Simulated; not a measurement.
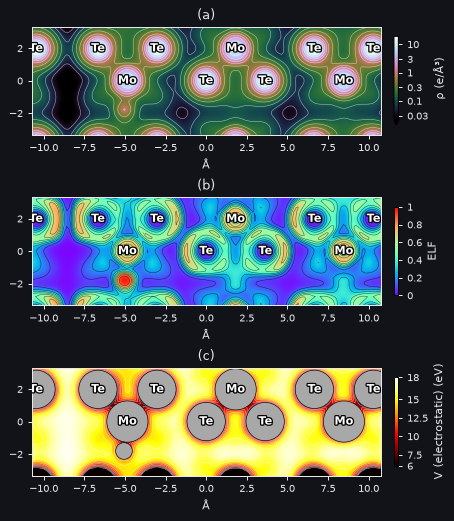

Figure. Te6Mo3H (distorted or defective cell). (a) valence pseudo-density; (b) ELF; (c) electrostatic potential (local pseudopotential plus Hartree) felt by an electron on the (110) plane of the calculation cell. Grey discs cover the atomic cores in the potential map.

Not relaxed (largest force 1.8 eV/Å); computed pressure about 2 GPa in this cell; computed without spin polarisation; PAW files of the earlier set (soft_1).

Theory: DFT PBEsol+D3(BJ), scalar-relativistic, plane waves, PAW.

Core electrons are frozen (PAW), and the valence fields are smoothed inside the atomic spheres.

```
Te Mo H
1.0
     3.43343    0.00000    0.00000
    -1.71672    2.97344    0.00000
     0.00000    0.00000   20.77043
Te Mo H
6 3 1
Direct
  0.00000 0.00000 0.91258
  0.33333 0.66667 0.59178
  0.33333 0.66667 0.23331
  0.33333 0.66667 0.76669
  0.33333 0.66667 0.40822
  0.00000 0.00000 0.08742
  0.00000 0.00000 0.67915
  0.00000 0.00000 0.32085
  0.33333 0.66667 0.00000
  0.78102 0.39051 0.66901
```

Read the bonding off the picture.

Answer. The plane passes through Te and Mo nuclei. Atoms just off the plane (H, 0.3 Å away) can leave unmarked features too. Te–Mo (2.69 Å): the density is about 0.47 e/Å³ at the midpoint; the ELF is about 0.55 at the midpoint. Between the atoms the lowest density in this plane is 0.01 e/Å³. The features right at Mo lie inside the PAW spheres, where the map follows smoothed inner orbitals and isn't to be read closely. Outside the cores the potential energy rises away from the atoms and is highest about 2.6 Å from the nearest atoms; its zero is arbitrary.

Metal or insulator at this level of theory?

Answer. It is gapless in this calculation (a metal or semimetal).

Time and hardware: the PBEsol+D3(BJ) single point behind this (10 atoms in its input) took 12 s (wall time) on 4 threads of AMD EPYC 9R45 (Zen 5), with a peak memory of 1.1 GiB. Command: `dft run input.yaml --threads 4 --pin off --max-ram 8192MiB --backend cpu --events-out ev --progress --plain --runs-dir out`. The host was shared, and the program was a development build.
